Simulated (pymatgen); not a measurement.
# The Debye–Waller factor in a powder pattern: Hg₃P₂S₈

Hg₃P₂S₈ in the cubic space group P2₁3, a = 11.042 Å (computed by DFT). The lines were computed for Fe Kα radiation (1.9373 Å) by kinematic theory, once with the atoms at rest and then with B factors that average 1.47 Å², 2.94 Å² and 5.88 Å². Each pattern is scaled to its strongest line; the right panel compares each line with its height for atoms at rest, relative to the line at the lowest angle.

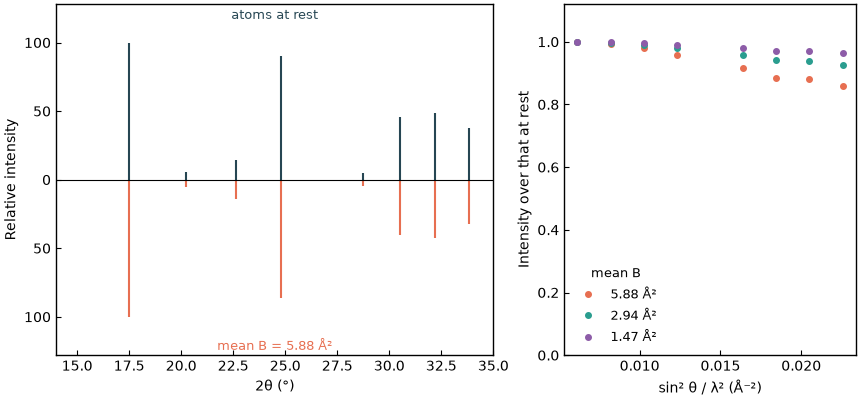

Thermal motion leaves every line where it is and weakens it by exp(−2B sin² θ/λ²), the more the higher the angle. (311) at 33.83°, the line at the highest angle that all runs share, keeps 86 % of its intensity when B averages 5.88 Å², measured against (111) at 17.48°. The formula with that mean B gives 82 %. The difference comes from the atoms' unlike B factors, which weigh differently in each line. Whether Hg₃P₂S₈ takes this structure at room conditions isn't tested here.

Measured cost of the runs behind these results (pymatgen, X-ray powder pattern, Hg3P2S8): 4 runs, 1.2 to 1.3 s each, on 1 thread of Arm Neoverse V2, shared host.
